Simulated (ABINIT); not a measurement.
# Quasiparticle gap of BaO (Fm-3m) in ABINIT, part 2 of 3

Aim: the G0W0 gap of BaO (Fm-3m) on PBE with spin-orbit coupling, step by step.

ABINIT 10.8.3; PBE and many-body steps on it, plane waves. Known limits of the many-body steps: not at the basis limit; screening head approximate; coarse k mesh.

So far. Step 2 (Ground state): The gap is direct, at (0.500, 0.500, 0.000).

The database entry behind the starting cell differs from later determinations by our own check (about 0.7 % short), so it need not match the best structure at ambient conditions.

### Step 3. Bands along the symmetry lines

Level of this step: DFT, PBE with spin-orbit coupling, plane waves, norm-conserving pseudopotentials (ABINIT).

The cheap functional maps the bands first; the places of the edges decide which points the dearer methods must see.

File run.abi:

```
acell 3*1.0 Angstrom
rprim 
  -0.000000000000 2.750000000000 2.750000000000
  2.750000000000 -0.000000000000 2.750000000000
  2.750000000000 2.750000000000 -0.000000000000
ntypat 2
znucl 56 8
natom 2
typat 1 2
xred 
  0.000000000000 0.000000000000 0.000000000000
  0.500000000000 0.500000000000 0.500000000000
pp_dirpath "pseudos"
pseudos "Ba.upf, O.upf"
ecut 36
nspinor 2
iscf -2
irdden 1
kptopt 0
nkpt 26
kpt 
  0.00000000 0.00000000 0.00000000
  0.12500000 0.00000000 0.12500000
  0.25000000 0.00000000 0.25000000
  0.37500000 0.00000000 0.37500000
  0.50000000 0.00000000 0.50000000
  0.53125000 0.06250000 0.53125000
  0.56250000 0.12500000 0.56250000
  0.59375000 0.18750000 0.59375000
  0.62500000 0.25000000 0.62500000
  0.37500000 0.37500000 0.75000000
  0.28125000 0.28125000 0.56250000
  0.18750000 0.18750000 0.37500000
  0.09375000 0.09375000 0.18750000
  0.00000000 0.00000000 0.00000000
  0.12500000 0.12500000 0.12500000
  0.25000000 0.25000000 0.25000000
  0.37500000 0.37500000 0.37500000
  0.50000000 0.50000000 0.50000000
  0.50000000 0.43750000 0.56250000
  0.50000000 0.37500000 0.62500000
  0.50000000 0.31250000 0.68750000
  0.50000000 0.25000000 0.75000000
  0.50000000 0.18750000 0.68750000
  0.50000000 0.12500000 0.62500000
  0.50000000 0.06250000 0.56250000
  0.50000000 0.00000000 0.50000000
istwfk *1
nband 32
nbdbuf 6
tolwfr 1e-08
nstep 40
prtwf 0
prtvol 0
indata_prefix "in"
outdata_prefix "out"
tmpdata_prefix "tmp"
```

Launch:

```sh
$ OMP_NUM_THREADS=1 mpirun -n 4 abinit run.abi > log
```

Numbers of over 12 decimals in the logs are rounded to 6 here.

Output:

```text
.Version 10.8.3 of ABINIT. v10.8.2 released Aug 2026.

 Symmetries : space group Fm -3 m (#225); Bravais cF (face-center cubic)
[... echo of the input left out ...]
== DATASET  1 ==================================================================
-   mpi_nproc: 4, omp_nthreads: 1 (-1 if OMP is not activated)

--- !DatasetInfo
iteration_state: {dtset: 1, }
dimensions: {natom: 2, nkpt: 26, mband: 32, nsppol: 1, nspinor: 2, nspden: 1, mpw: 2922, }
cutoff_energies: {ecut:  36.0, pawecutdg:  -1.0, }
electrons: {nelect:   1.60000000E+01, charge:   0.00000000E+00, occopt:   1.00000000E+00, tsmear:   1.00000000E-02, }

 Real(R)+Recip(G) space primitive vectors, cartesian coordinates (Bohr,Bohr^-1):
 R(1)=  0.0000000  5.1967468  5.1967468  G(1)= -0.0962140  0.0962140  0.0962140
 R(2)=  5.1967468  0.0000000  5.1967468  G(2)=  0.0962140 -0.0962140  0.0962140
 R(3)=  5.1967468  5.1967468  0.0000000  G(3)=  0.0962140  0.0962140 -0.0962140
 Unit cell volume ucvol=  2.8068854E+02 bohr^3
 Angles (23,13,12)=  6.00000000E+01  6.00000000E+01  6.00000000E+01 degrees

 getcut: wavevector=  0.0000  0.0000  0.0000  ngfft=  40  40  40
         ecut(hartree)=     36.000   => boxcut(ratio)=   2.01510

--- Pseudopotential description ------------------------------------------------
- Ba Generated using ONCVPSP code by D. R. Hamann
- 56.00000  10.00000  180419                  znucl, zion, pspdat
12 -101130 2 -1 1958                          pspcod,pspxc,lmax,lloc,mmax
     nproj     2     4     4     0
     spin-orbit psp
        nprojso     4     4     0
  pspatm : epsatm=   26.75230557
         --- l  ekb(1:nproj) -->
             0    0.672617    6.665807
             1    4.978102    0.415169    0.012799    0.000491
             2    2.533363    0.416634    0.001442    0.000020
  spin-orbit 1   -0.421689    0.288442    0.063418   -0.006729
  spin-orbit 2    0.049983   -0.043624    0.011004   -0.000570
 pspatm: atomic psp has been read  and splines computed

- O Generated using ONCVPSP code by D. R. Hamann
-  8.00000   6.00000  180423                  znucl, zion, pspdat
12 -101130 2 -1 936                           pspcod,pspxc,lmax,lloc,mmax
     nproj     2     2     2     0
     spin-orbit psp
        nprojso     2     2     0
  pspatm : epsatm=    6.19737341
         --- l  ekb(1:nproj) -->
             0    0.824010    6.056726
             1   -4.717007   -1.149225
[...]
spin-orbit 1    0.006511    0.001986
  spin-orbit 2   -0.000439    0.000281
 pspatm: atomic psp has been read  and splines computed

--------------------------------------------------------------------------------

================================================================================
 prteigrs : about to open file out_EIG
 Non-SCF case, kpt    1 (  0.00000  0.00000  0.00000), residuals and eigenvalues=
  2.35E-09  7.95E-09  1.33E-09  5.12E-09  1.12E-09  4.70E-09  2.64E-09  4.25E-09
[...]
Non-SCF case, kpt    2 (  0.12500  0.00000  0.12500), residuals and eigenvalues=
[...]
8.6308E-01  8.6413E-01
 Non-SCF case, kpt    3 (  0.25000  0.00000  0.25000), residuals and eigenvalues=
[...]
8.3222E-01  8.3375E-01
[...]
Non-SCF case, kpt   25 (  0.50000  0.06250  0.56250), residuals and eigenvalues=
[...]
7.3164E-01  7.3217E-01
 Non-SCF case, kpt   26 (  0.50000  0.00000  0.50000), residuals and eigenvalues=
[...]
4.3602E-01  4.3602E-01  5.4377E-01  5.4377E-01  5.5742E-01  5.5742E-01
  5.7379E-01  5.7379E-01  5.7836E-01  5.7836E-01  7.1459E-01  7.1510E-01
  7.3090E-01  7.3825E-01

--- !ResultsGS
iteration_state: {dtset: 1, }
comment   : Summary of ground state results
lattice_vectors:
- [ -0.0000000,   5.1967468,   5.1967468, ]
- [  5.1967468,  -0.0000000,   5.1967468, ]
- [  5.1967468,   5.1967468,  -0.0000000, ]
lattice_lengths: [   7.34931,    7.34931,    7.34931, ]
lattice_angles: [ 60.000,  60.000,  60.000, ] # degrees, (23, 13, 12)
lattice_volume:   2.8068854E+02
convergence: {deltae:  0.000E+00, res2:  0.000E+00, residm:  9.986E-09, diffor:  0.000E+00, }
etotal    :  -4.47433665E+01
entropy   :   0.00000000E+00
fermie    :   2.14119996E-01
cartesian_stress_tensor: null
pressure_GPa: null
xred      :
- [  0.0000E+00,   0.0000E+00,   0.0000E+00, Ba]
- [  5.0000E-01,   5.0000E-01,   5.0000E-01,  O]
cartesian_forces: null
force_length_stats: {min: null, max: null, mean: null, }

 Integrated electronic density in atomic spheres:
 ------------------------------------------------
 Atom  Sphere_radius  Integrated_density
[...]
================================================================================

 ----iterations are completed or convergence reached----

 Mean square residual over all n,k,spin=   43.193E-10; max=  99.862E-10
 reduced coordinates (array xred) for    2 atoms
       0.000000000000      0.000000000000      0.000000000000
       0.500000000000      0.500000000000      0.500000000000

 cartesian coordinates (angstrom) at end:
    1      0.000000     0.000000     0.000000
    2      2.750000     2.750000     2.750000
 length scales=  1.889726125908  1.889726125908  1.889726125908 bohr
              =  1.000000000000  1.000000000000  1.000000000000 angstroms
 prteigrs : about to open file out_EIG
 Eigenvalues (hartree) for nkpt=  26  k points:
 kpt#   1, nband= 32, wtk=  1.00000, kpt=  0.0000  0.0000  0.0000 (reduced coord)
[...]
kpt#   2, nband= 32, wtk=  1.00000, kpt=  0.1250  0.0000  0.1250 (reduced coord)
[...]
kpt#   3, nband= 32, wtk=  1.00000, kpt=  0.2500  0.0000  0.2500 (reduced coord)
[...]
kpt#  25, nband= 32, wtk=  1.00000, kpt=  0.5000  0.0625  0.5625 (reduced coord)
[...]
kpt#  26, nband= 32, wtk=  1.00000, kpt=  0.5000  0.0000  0.5000 (reduced coord)
[...]
0.28350    0.28350    0.43602    0.43602    0.54377    0.54377    0.55742    0.55742
   0.57379    0.57379    0.57836    0.57836    0.71459    0.71510    0.73090    0.73825

== END DATASET(S) ==============================================================
================================================================================

 -outvars: echo values of variables after computation  --------
            nband          32
             nkpt          26
          spgroup         225
 [... the other variables as echoed above ...]

 Calculation completed.
```

Run time: 27 s. Hardware: 4 MPI ranks of Arm Neoverse V1, shared host; peak memory 0.34 GiB.

Numbers from this step:

| Item | Value |
| --- | --- |
| gap | 1.888 eV |
| k of the valence top | 0.5, 0, 0.5 |
| k of the conduction bottom | 0.5, 0, 0.5 |
| least direct gap | 1.888 eV |

The gap is 1.888 eV, as in the run before at this level.

The electronic bands at the labelled points (eV, zero at the top of the highest filled band; v1 is the highest filled band, c1 the lowest empty one):

```csv
point,v4,v3,v2,v1,c1,c2,c3,c4
Γ,-0.45,-0.45,-0.45,-0.45,3.61,3.61,4.62,4.62
X,-0.18,-0.18,0.00,0.00,1.89,1.89,6.04,6.04
U,-0.85,-0.85,-0.19,-0.19,3.35,3.35,6.54,6.54
jump to K,-0.85,-0.85,-0.19,-0.19,3.35,3.35,6.54,6.54
Γ,-0.45,-0.45,-0.45,-0.45,3.61,3.61,4.62,4.62
L,-1.62,-1.62,-1.61,-1.61,4.91,4.91,7.13,7.13
W,-0.38,-0.38,-0.17,-0.17,4.54,4.54,4.55,4.55
X,-0.18,-0.18,0.00,0.00,1.89,1.89,6.04,6.04
```

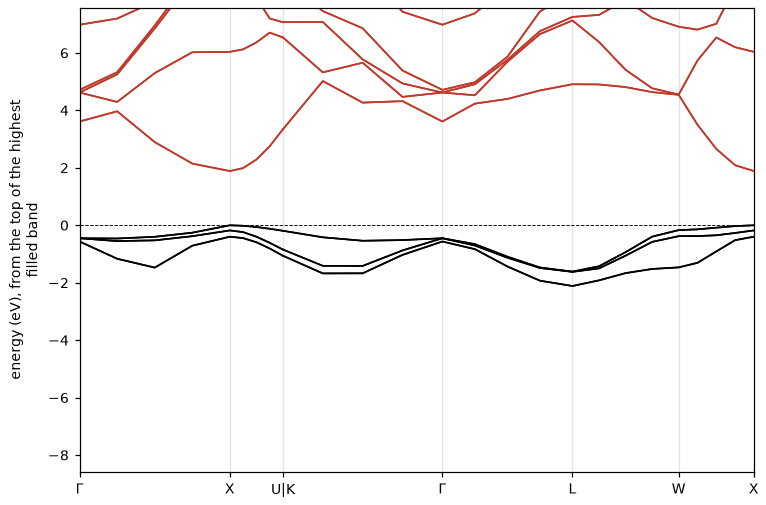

Electronic bands along the path; lines of filled and empty bands in two colours.

### Step 4. Empty states on the mesh, 4×4×4 mesh, 78 bands

The sums over transitions need many empty states on a uniform mesh; this step solves for them.

File run.abi:

```
acell 3*1.0 Angstrom
rprim 
  -0.000000000000 2.750000000000 2.750000000000
  2.750000000000 -0.000000000000 2.750000000000
  2.750000000000 2.750000000000 -0.000000000000
ntypat 2
znucl 56 8
natom 2
typat 1 2
xred 
  0.000000000000 0.000000000000 0.000000000000
  0.500000000000 0.500000000000 0.500000000000
pp_dirpath "pseudos"
pseudos "Ba.upf, O.upf"
ecut 36
nspinor 2
ngkpt 4 4 4
nshiftk 1
shiftk 0 0 0
kptopt 1
chksymbreak 0
iscf -2
irdden 1
istwfk *1
nband 78
nbdbuf 6
tolwfr 1e-09
nstep 60
prtvol 0
indata_prefix "in"
outdata_prefix "out"
tmpdata_prefix "tmp"
```

Output:

```text
.Version 10.8.3 of ABINIT. v10.8.2 released Aug 2026.

 Symmetries : space group Fm -3 m (#225); Bravais cF (face-center cubic)
[... echo of the input left out ...]
== DATASET  1 ==================================================================
-   mpi_nproc: 4, omp_nthreads: 1 (-1 if OMP is not activated)

--- !DatasetInfo
iteration_state: {dtset: 1, }
dimensions: {natom: 2, nkpt: 8, mband: 78, nsppol: 1, nspinor: 2, nspden: 1, mpw: 2914, }
cutoff_energies: {ecut:  36.0, pawecutdg:  -1.0, }
electrons: {nelect:   1.60000000E+01, charge:   0.00000000E+00, occopt:   1.00000000E+00, tsmear:   1.00000000E-02, }

 Real(R)+Recip(G) space primitive vectors, cartesian coordinates (Bohr,Bohr^-1):
 R(1)=  0.0000000  5.1967468  5.1967468  G(1)= -0.0962140  0.0962140  0.0962140
 R(2)=  5.1967468  0.0000000  5.1967468  G(2)=  0.0962140 -0.0962140  0.0962140
 R(3)=  5.1967468  5.1967468  0.0000000  G(3)=  0.0962140  0.0962140 -0.0962140
 Unit cell volume ucvol=  2.8068854E+02 bohr^3
 Angles (23,13,12)=  6.00000000E+01  6.00000000E+01  6.00000000E+01 degrees

 getcut: wavevector=  0.0000  0.0000  0.0000  ngfft=  40  40  40
         ecut(hartree)=     36.000   => boxcut(ratio)=   2.01510

--- Pseudopotential description ------------------------------------------------
- Ba Generated using ONCVPSP code by D. R. Hamann
- 56.00000  10.00000  180419                  znucl, zion, pspdat
12 -101130 2 -1 1958                          pspcod,pspxc,lmax,lloc,mmax
     nproj     2     4     4     0
     spin-orbit psp
        nprojso     4     4     0
  pspatm : epsatm=   26.75230557
         --- l  ekb(1:nproj) -->
             0    0.672617    6.665807
             1    4.978102    0.415169    0.012799    0.000491
             2    2.533363    0.416634    0.001442    0.000020
  spin-orbit 1   -0.421689    0.288442    0.063418   -0.006729
  spin-orbit 2    0.049983   -0.043624    0.011004   -0.000570
 pspatm: atomic psp has been read  and splines computed

- O Generated using ONCVPSP code by D. R. Hamann
-  8.00000   6.00000  180423                  znucl, zion, pspdat
12 -101130 2 -1 936                           pspcod,pspxc,lmax,lloc,mmax
     nproj     2     2     2     0
     spin-orbit psp
        nprojso     2     2     0
  pspatm : epsatm=    6.19737341
         --- l  ekb(1:nproj) -->
             0    0.824010    6.056726
             1   -4.717007   -1.149225
[...]
spin-orbit 1    0.006511    0.001986
  spin-orbit 2   -0.000439    0.000281
 pspatm: atomic psp has been read  and splines computed

--------------------------------------------------------------------------------

================================================================================
 prteigrs : about to open file out_EIG
 Non-SCF case, kpt    1 (  0.00000  0.00000  0.00000), residuals and eigenvalues=
  4.24E-10  4.55E-10  2.56E-10  4.79E-10  2.24E-10  4.35E-10  1.01E-10  5.03E-10
  2.21E-10  3.96E-10  7.59E-11  1.46E-10  7.96E-11  1.65E-10  8.93E-11  1.38E-10
  7.46E-11  9.07E-10  2.64E-10  3.43E-10  9.26E-11  4.54E-10  3.48E-10  8.98E-10
[...]
9.97E-07  9.11E-05  2.51E-08  6.73E-08  4.49E-05  4.33E-06
 -7.3817E-01 -7.3817E-01 -3.4023E-01 -3.4023E-01 -2.2233E-01 -2.2233E-01
 -1.4407E-01 -1.4407E-01 -1.4407E-01 -1.4407E-01  1.9336E-01  1.9336E-01
[...]
1.7087E+00  1.7109E+00  1.7148E+00  1.7148E+00  1.7163E+00  1.7184E+00
 prteigrs : prtvol=0 or 1, do not print more k-points.

--- !ResultsGS
iteration_state: {dtset: 1, }
comment   : Summary of ground state results
lattice_vectors:
- [ -0.0000000,   5.1967468,   5.1967468, ]
- [  5.1967468,  -0.0000000,   5.1967468, ]
- [  5.1967468,   5.1967468,  -0.0000000, ]
lattice_lengths: [   7.34931,    7.34931,    7.34931, ]
lattice_angles: [ 60.000,  60.000,  60.000, ] # degrees, (23, 13, 12)
lattice_volume:   2.8068854E+02
convergence: {deltae:  0.000E+00, res2:  0.000E+00, residm:  9.985E-10, diffor:  0.000E+00, }
etotal    :  -4.47433665E+01
entropy   :   0.00000000E+00
fermie    :   2.14119996E-01
cartesian_stress_tensor: null
pressure_GPa: null
xred      :
- [  0.0000E+00,   0.0000E+00,   0.0000E+00, Ba]
- [  5.0000E-01,   5.0000E-01,   5.0000E-01,  O]
cartesian_forces: null
force_length_stats: {min: null, max: null, mean: null, }

 Integrated electronic density in atomic spheres:
 ------------------------------------------------
 Atom  Sphere_radius  Integrated_density
[...]
================================================================================

 ----iterations are completed or convergence reached----

 Mean square residual over all n,k,spin=   38.557E-11; max=  99.853E-11
 reduced coordinates (array xred) for    2 atoms
       0.000000000000      0.000000000000      0.000000000000
       0.500000000000      0.500000000000      0.500000000000

 cartesian coordinates (angstrom) at end:
    1      0.000000     0.000000     0.000000
    2      2.750000     2.750000     2.750000
 length scales=  1.889726125908  1.889726125908  1.889726125908 bohr
              =  1.000000000000  1.000000000000  1.000000000000 angstroms
 prteigrs : about to open file out_EIG
 Eigenvalues (hartree) for nkpt=   8  k points:
 kpt#   1, nband= 78, wtk=  0.01563, kpt=  0.0000  0.0000  0.0000 (reduced coord)
[...]
1.24528    1.24528    1.24528    1.24528    1.50472    1.50472    1.52904    1.52904
   1.52904    1.52904    1.56171    1.56171    1.56180    1.56180    1.56180    1.56180
   1.70869    1.71085    1.71480    1.71480    1.71634    1.71837
 prteigrs : prtvol=0 or 1, do not print more k-points.

== END DATASET(S) ==============================================================
================================================================================

 -outvars: echo values of variables after computation  --------
            nband          78
             nkpt           8
          spgroup         225
 [... the other variables as echoed above ...]

 Calculation completed.
```

The job ended after 31 s (4 MPI ranks; peak memory 0.34 GiB; 2.1 min of CPU time).

This step gave:

- gap: 1.888 eV
- k of the valence top: 0.5, 0.5, 0
- k of the conduction bottom: 0.5, 0.5, 0
- least direct gap: 1.888 eV
- k points computed: 8
- lowest point of the top converged band, above the valence top: 36.67 eV

On this mesh the gap is 1.888 eV.

### Step 5. Screening, 4×4×4 mesh, 72 bands, screening to 98 eV

The RPA dielectric matrix is built and inverted for each q.

This step: RPA screening on PBE with spin-orbit coupling, plane waves, norm-conserving pseudopotentials.

Changes to run.abi since step 4:

```diff
@@ -21,10 +21,11 @@
 chksymbreak 0
-iscf -2
-irdden 1
 istwfk *1
-nband 78
-nbdbuf 6
-tolwfr 1e-09
-nstep 60
-prtvol 0
+occopt 1
+irdwfk 1
+optdriver 3
+nband 72
+ecuteps 3.6
+inclvkb 0
+awtr 1
+symchi 1
 indata_prefix "in"
```

Output:

```text
.Version 10.8.3 of ABINIT. v10.8.2 released Aug 2026.

 Symmetries : space group Fm -3 m (#225); Bravais cF (face-center cubic)
[... echo of the input left out ...]
== DATASET  1 ==================================================================
-   mpi_nproc: 4, omp_nthreads: 1 (-1 if OMP is not activated)

--- !DatasetInfo
iteration_state: {dtset: 1, }
dimensions: {natom: 2, nkpt: 8, mband: 72, nsppol: 1, nspinor: 2, nspden: 1, mpw: 2914, }
cutoff_energies: {ecut:  36.0, pawecutdg:  -1.0, }
electrons: {nelect:   1.60000000E+01, charge:   0.00000000E+00, occopt:   1.00000000E+00, tsmear:   1.00000000E-02, }

 SCREENING: Calculation of the susceptibility and dielectric matrices

 Based on a program developped by R.W. Godby, V. Olevano, G. Onida, and L. Reining.
 Incorporated in ABINIT by V. Olevano, G.-M. Rignanese, and M. Torrent.
.Using double precision arithmetic ; gwpc =  8

[... cell and pseudopotentials left out ...]
--------------------------------------------------------------------------------

 ==== K-mesh for the wavefunctions ====
 Number of points in the irreducible wedge :     8
[... list of points left out ...]
 Together with 48 symmetry operations and time-reversal symmetry
 yields    64 points in the full Brillouin Zone.

 ==== Q-mesh for the screening function ====
 Number of points in the irreducible wedge :     8
[... list of points left out ...]
 Together with 48 symmetry operations and time-reversal symmetry
 yields    64 points in the full Brillouin Zone.

 setmesh: FFT mesh size selected  =    25x   25x   25
          total number of points  =        15625

 vcoul_init : cutoff-mode = AUXILIARY_FUNCTION
 q-points for optical limit:   1
     1)      0.000010    0.000020    0.000030

- screening: taking advantage of time-reversal symmetry
- Maximum band index for partially occupied states nbvw = 16
- Remaining bands to be divided among processors   nbcw = 56
- Number of bands treated by each node ~14

 Number of electrons calculated from density =   16.0000; Expected =   16.0000
 average of density, n =  0.057003
 r_s =    1.6119
 omega_plasma =   23.0305 [eV]

 calculating chi0 at frequencies [eV] :
  1    0.000000E+00    0.000000E+00
  2    0.000000E+00    2.303049E+01

--------------------------------------------------------------------------------
  q-point number  1        q = ( 0.000000, 0.000000, 0.000000) [r.l.u.]
--------------------------------------------------------------------------------
[... chi0 elements left out ...]
 For q-point:  0.000010 0.000020 0.000030
  dielectric constant =   4.6223
  dielectric constant without local fields =   5.0636

  Average fulfillment of the sum rule on Im[epsilon] for q-point    1 :     50.58  [%]
[... wings left out ...]
  q-point number  2        q = ( 0.250000, 0.000000, 0.000000) [r.l.u.]
--------------------------------------------------------------------------------
[... chi0 elements left out ...]
  Average fulfillment of the sum rule on Im[epsilon] for q-point    2 :     75.52  [%]

 [... 6 further q-points ...]
```

Elapsed: 25 s, on 4 MPI ranks; peak memory 0.84 GiB.

Numbers from this step:

```
ε∞ with local fields, on this mesh, along the program's q direction : 4.622
the same without local fields                                       : 5.064
plasma frequency                                                    : 23.03 eV
plane waves in the screening matrix                                 : 89
```

Local fields lower ε∞ by 9 %. On a Γ-centred mesh this coarse the value itself is usually too large, while a short band sum pulls it down.

(Part 2 of 3 ends here.)

[Paths, hosts, dates, memory and timing lines, banners, echoed tables and standing remarks are left out of the program output.]

[Logs are printed without paths, hosts, clocks, repeated set-up lines and the standing remarks that a program may print on its own settings, such as how far it seeks lower states.]

[Runs of the session that timed out or met a known fault of the program may be left out.]

[Hosts, paths, dates, database ids (printed as entryN), source tags and the programs' standing remarks are cut or masked in the printed files.]

[G0W0 gaps are taken among the corrected bands and points alone; a level outside them can change the order at an edge.]

[Where the unnamed code stands beside ABINIT at settings called matched, ABINIT's density can come from a denser mesh and the files from another edition; pairs whose starting gaps differed by over 0.03 eV were left out, so agreement reads better than it is.]
